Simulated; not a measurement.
**Mo: single-point calculation**

System: Mo (1 atom in the cell).
Method: DFT, PBEsol, plane waves, PAW, no spin polarisation.

The structure derives from an entry of the Crystallography Open Database. Figures and captions count atoms from 1; the log counts them from 0 in places.

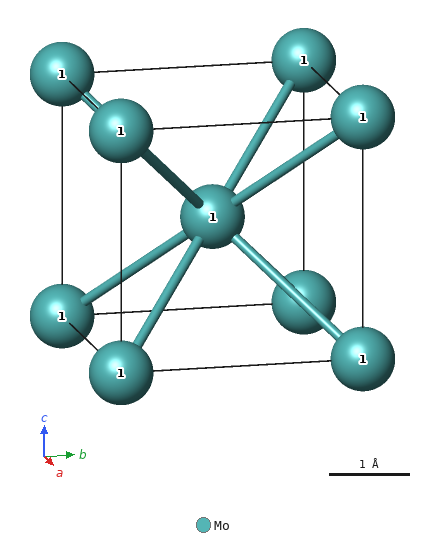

Figure 1. The input geometry (ball-and-stick view of the cell 2 times as large as that of the calculation, set on its symmetry axes, seen slightly off an axis; atoms are numbered from 1 in the order of the input).

### The input
```yaml
crystal:
  lattice:
    - [-1.56454714413, 1.56454714413, 1.56454714413]
    - [1.56454714413, -1.56454714413, 1.56454714413]
    - [1.56454714413, 1.56454714413, -1.56454714413]
  atoms:
    - { symbol: Mo, position: [0.0, 0.0, 0.0] }
kpoints:
  mp_grid: { grid: [16, 16, 16] }
scf:
  occupations: { method: fermi_dirac, width: 0.08 }
  mixing: { algorithm: broyden, beta: 0.5 }
hamiltonian:
  xc: pbesol
  pseudopotentials: { kind: paw }
output:
  forces: true
  stress: true
  eigenvalues: true
  eigenstates:
    nscf_kmesh: { grid: [24, 24, 24] }
    de_dk: true
    e_range: [-14, 14]
  optics:
    e_range: [0, 25]
    de: 0.2
    sigma: 0.25
    bands: { spectra_wanted_up_to: 25 }
    nscf_kmesh: { grid: [24, 24, 24] }
    drude_damping: 0.1
checkpoint:
  write: ck
  write_wavefunctions: false
```

Run as:
```bash
dft run input.yaml --threads 1 --pin off --max-ram 3072MiB --backend cpu --events-out ev --progress --plain --runs-dir out
```

### What the program printed
```
Engine: dft, aarch64-unknown-linux-gnu
Pseudopotentials: kind: paw
Pseudopotential: Mo, paw, valence charge 14, recommended cutoff 420 eV (normal), Mo.paw
Functional definition: PBEsol
  exchange = pbesol_x
  correlation = pbesol_c
Crystal: 1 atoms, lattice volume = 15.319 Å³
Basis set: ecut = 420 eV, 321 PW (Γ), exchange–correlation on 40×40×40 points (8 copies of the dense FFT grid, shifted against one another)
Bands: 11, of which v1, the nominal top of the filled ones, is band 7 counted from 1 (6 counted from 0)
Symmetry: 48 space group operations
Space group: Im-3m (ITA 229), of the structure as read, at distance tolerance 2.5e-5 Å
k-points: 145 of 4096
Non-local potential: Mo, projectors of the file, l = 0: 3, l = 1: 2, l = 2: 2, l = 3: 1
PAW form: soft (Blöchl's): semilocal exchange-correlation on the pseudo side does not see the compensation charge
PAW frozen core: Mo, regenerated for the run's functional, and the local potential with it (the file was generated under x = pbe(κ = 0.804, μ = 0.2195149727645171), c = pbe(β = 0.06672455060314922))
PAW one-centre angular grid: Mo, 590 points (default); XC on 64 Gauss nodes
Initial density: superposition of atomic densities (neutral atoms: chi_scale 0, normalization atom), corrected by the library's trained network
Initial wavefunctions: pseudopotential atomic-orbital guess
Functional: x = pbesol(κ = 0.804, μ = 0.12345679012345678), c = pbesol(β = 0.046)
SCF iter   1: F=—  HF=-4897.481386 eV  |F-HF|=—  |Δ(HF+E_count)|=         —  Δρ=5.57e-3  dr2=3.26e-3  ethr=1.77e-3  ⟨swp⟩=5.0  Hψ=9360  notcnv=0
preconditioner: auto → none  [metal: Δε(μ)=0.037 eV  Ē_g=8.521 eV  σ=0.080 eV  W_gap=0.11  n_scr=0 (ndim 8)  ℏωp=23.2 eV  f_vac=0.000  D(μ)=0.54/eV (n_scr^D=0)]
SCF iter   2: F=—  HF=-4897.480308 eV  |F-HF|=—  |Δ(HF+E_count)|=   1.08e-3  Δρ=2.06e-3  dr2=1.63e-4  ethr=2.33e-5  ⟨swp⟩=2.5  Hψ=3543  notcnv=0  κ⁻¹=1.0e0(r=1)
SCF iter   3: F=—  HF=-4897.480300 eV  |F-HF|=—  |Δ(HF+E_count)|=   8.32e-6  Δρ=9.19e-4  dr2=3.07e-5  ethr=1.17e-6  ⟨swp⟩=1.0  Hψ=1592  notcnv=0  κ⁻¹=1.9e-2(r=2)
SCF iter   4: F=—  HF=-4897.480302 eV  |F-HF|=—  |Δ(HF+E_count)|=   1.89e-6  Δρ=6.56e-5  dr2=2.02e-7  ethr=2.19e-7  ⟨swp⟩=1.5  Hψ=2017  notcnv=0  κ⁻¹=5.7e-5(r=3)
SCF iter   5: F=—  HF=-4897.480302 eV  |F-HF|=—  |Δ(HF+E_count)|=   1.23e-7  Δρ=9.99e-6  dr2=1.13e-8  ethr=1.44e-9  ⟨swp⟩=2.2  Hψ=2180  notcnv=0  κ⁻¹=1.0e-6(r=4)
SCF iter   6: F=—  HF=-4897.480302 eV  |F-HF|=—  |Δ(HF+E_count)|=   3.14e-9  Δρ=1.17e-6  dr2=3.31e-11  ethr=8.07e-11  ⟨swp⟩=2.1  Hψ=2377  notcnv=0  κ⁻¹=1.1e-8(r=5)
SCF iter   7: F=—  HF=-4897.480302 eV  |F-HF|=—  |Δ(HF+E_count)|=  1.46e-11  Δρ=4.28e-7  dr2=1.59e-11  ethr=1.00e-12  ⟨swp⟩=5.1  Hψ=6086  notcnv=0  κ⁻¹=7.7e-11(r=6)
SCF iter   8: F=-4897.480302 eV  HF=-4897.480302 eV  |F-HF|=9.09e-13  |Δ(HF+E_count)|=  4.55e-12  Δρ=3.21e-8  dr2=1.32e-13  ethr=1.00e-12  ⟨swp⟩=5.0  Hψ=5695  notcnv=0
SCF 1 converged in 8 iterations: F = -4897.480302 eV  dr2 = 1.32e-13
  greatest PAW one-centre occupation: 0.999 electrons in one spin orbital (limit 2), on the Mo atom at site 0 (counted from 0), in its partial waves of l = 0
NSCF: frozen V_eff on 413 k-points
Optics k sum: 0 of 413 k-points
Optics k sum: 21 of 413 k-points
Optics k sum: 42 of 413 k-points
Optics k sum: 62 of 413 k-points
Optics k sum: 83 of 413 k-points
Optics k sum: 104 of 413 k-points
Optics k sum: 124 of 413 k-points
Optics k sum: 145 of 413 k-points
Optics k sum: 166 of 413 k-points
Optics k sum: 186 of 413 k-points
Optics k sum: 207 of 413 k-points
Optics k sum: 228 of 413 k-points
Optics k sum: 248 of 413 k-points
Optics k sum: 269 of 413 k-points
Optics k sum: 290 of 413 k-points
Optics k sum: 310 of 413 k-points
Optics k sum: 331 of 413 k-points
Optics k sum: 352 of 413 k-points
Optics k sum: 372 of 413 k-points
Optics k sum: 393 of 413 k-points
Optics k sum: 413 of 413 k-points
Optics k sum: 0 of 413 k-points
Optics k sum: 21 of 413 k-points
Optics k sum: 42 of 413 k-points
Optics k sum: 62 of 413 k-points
Optics k sum: 83 of 413 k-points
Optics k sum: 104 of 413 k-points
Optics k sum: 124 of 413 k-points
Optics k sum: 145 of 413 k-points
Optics k sum: 166 of 413 k-points
Optics k sum: 186 of 413 k-points
Optics k sum: 207 of 413 k-points
Optics k sum: 228 of 413 k-points
Optics k sum: 248 of 413 k-points
Optics k sum: 269 of 413 k-points
Optics k sum: 290 of 413 k-points
Optics k sum: 310 of 413 k-points
Optics k sum: 331 of 413 k-points
Optics k sum: 352 of 413 k-points
Optics k sum: 372 of 413 k-points
Optics k sum: 393 of 413 k-points
Optics k sum: 413 of 413 k-points
NSCF: frozen V_eff on 413 k-points
output.optics: what the bands over the 22 summed would add to eps1, eps2 and the energy-loss function is held between a lower and an upper bound (5 Lanczos steps). eps1, eps2 and their loss function (loss_summed_bands) are given on every row as the summed bands alone make them. Along an axis, on a row where the two bounds hold the loss function to about 1 % of the greater of itself and 0.5 % of |1/eps|, its cell (loss_completed) is given, with the completed eps1 and eps2 that it is formed of (a cell that is left empty reads nan in the table and null in the record). The two bounds hold it so along every axis on all 125 rows up to 25.000 eV. The run works to bound the rows up to 25.000 eV and no higher ones: a peak of the loss function over that energy may be left empty with no warning. To have the run work for it, set output.optics.bands.spectra_wanted_up_to to a higher energy. perfect_screening_sum, loss_f_sum_n_eff and, beside carriers, perfect_screening_limit are those of loss_summed_bands: over the bounded function the two sums would run over rows that are not all bounded, and lack what the bands left out lay past the top of the energy grid. Bounded is said of the bands left out alone, which are those that the basis at basis.ecutwfc holds: it says nothing of that cutoff, of the k-point mesh, of what the sum inside its cells errs by (eps2_relative_error), of the factors of all_electron_strengths, nor of how far the SCF is converged. The bands left out are taken at the k-points, and what their mean over the points' cells stands off that by is in neither bound: the run's estimate of it, which the test of a row counts in, is 0.04 % of |eps| at the most among the values given; where the mean stood off by over 0.5 % the points' spread read 0.1 to 3 times that
SCF converged after 8 iterations
Stability not checked: this state was not tested for a lower state beside it, because the mixer in use, unlike msr1, does not test its closes by its own steps (another_mixer; see scf.mixing.algorithm and scf.lower_state_search)
Free energy (F): -4897.480302 eV
Harris-Foulkes:  -4897.480302 eV  (|F-HF|=9.09e-13)
Internal energy: -4897.468617 eV  (E = F + TS)
E sigma→0 (E₀):  -4897.474460 eV
Entropy (-TS):   -0.011685 eV (-11.685 meV/atom)
Fermi energy:    21.467098 eV
--- Per-component energies (eV) ---
  E_band       = -49.542225
  E_kinetic    = 441.673677
  E_local      = -770.565762  (includes V_loc(G=0)·N_el)
  E_nonlocal   = 144.586451
  E_hartree    = 254.432180
  E_xc         = -182.727923
  E_vxc        = -228.901663  (∫ρ·V_xc dr)
  E_paw        = -3143.847734  (= ΣΔE_a)
  E_vpaw       = -145.199338  (= ΣTr[D̂ρ^β])
  E_aug_tail   = 0.000041  (compensation charges beyond the density's cutoff)
  E_ewald      = -1641.228845
  E_core_change = 0.209299  (= ΣΔE_core)
  E_smearing   = -0.011685  (= −TS)
  E_closure    = 0.000000  (closes the sum)
  Σ components = -4897.480302   (vs F -4897.480302, Δ=0.00e0)
--- Forces (eV/Å), atoms counted from 1 ---
  atom   1  Mo    -0.00000000     0.00000000     0.00000000
  max |Σ_I F_I| component: 1.03e-31 eV/Å
--- Stress (GPa, compression-positive) ---
        0.008539      -0.000000       0.000000
       -0.000000       0.008539      -0.000000
       -0.000000       0.000000       0.008539
  P = ⅓ Tr σ = 0.0085 GPa (0.085 kbar)
--- Band table (eV; the first three rows and the last of 145) ---
  k-point 0: bands = ["-39.7234", "-12.9551", "-12.9551", "-12.9551", "14.1324", "20.0698", "20.0698", "20.0698", "23.1550", "23.1550", "36.1625"]
  k-point 1: bands = ["-39.7126", "-13.0167", "-12.9740", "-12.9556", "14.3097", "19.9686", "20.0530", "20.2372", "23.0049", "23.1576", "36.2965"]
  k-point 2: bands = ["-39.6819", "-13.1898", "-13.0274", "-12.9570", "14.8071", "19.6934", "19.9754", "20.7309", "22.7047", "23.1738", "36.5975"]
  k-point 144: bands = ["-39.2323", "-13.9871", "-13.9871", "-13.9871", "15.8516", "15.8516", "25.5977", "25.5977", "25.5977", "30.6360", "30.6360"]
--- Fermi surface from the table of eigenstates, both spin states counted (twice the sheets' area in a run without spin) ---
  How far the three rows differ hints at the mesh's error and does not bound it.
  reading                E - E_F (eV)   area (Å⁻²)  resistivity times mean free path along x, y, z (Ω·m²), under one mean free path over the surface
  by tetrahedra                0.0276       51.108  5.9818e-16  5.9818e-16  5.9818e-16
  by the states' slopes        0.0244       52.373  5.8372e-16  5.8372e-16  5.8372e-16
  on every second point        0.0284       46.642  6.5545e-16  6.5545e-16  6.5545e-16
```

### Results in brief

```json
{"quantity": "outcome", "value": "converged"}
{"quantity": "space group (tolerance 0.01 Å)", "value": "Im-3m (229)"}
{"quantity": "electrons treated", "value": "14"}
{"quantity": "free energy", "value": "−4897.4803 eV"}
{"quantity": "Fermi energy", "value": "21.467 eV"}
{"quantity": "pressure", "value": "0.01 GPa"}
{"quantity": "largest force (length of the vector)", "value": "under 0.001 eV/Å"}
{"quantity": "hardware", "value": "1 thread of Arm Neoverse V1, 24 GiB of memory available, shared host"}
{"quantity": "wall time", "value": "33 s"}
{"quantity": "peak memory", "value": "0.81 GiB"}
```

Settings chosen away from the usual ones: scf.mixing.algorithm = "broyden", scf.mixing.beta = 0.5. The program warns: the optical spectrum is taken on partly filled bands.
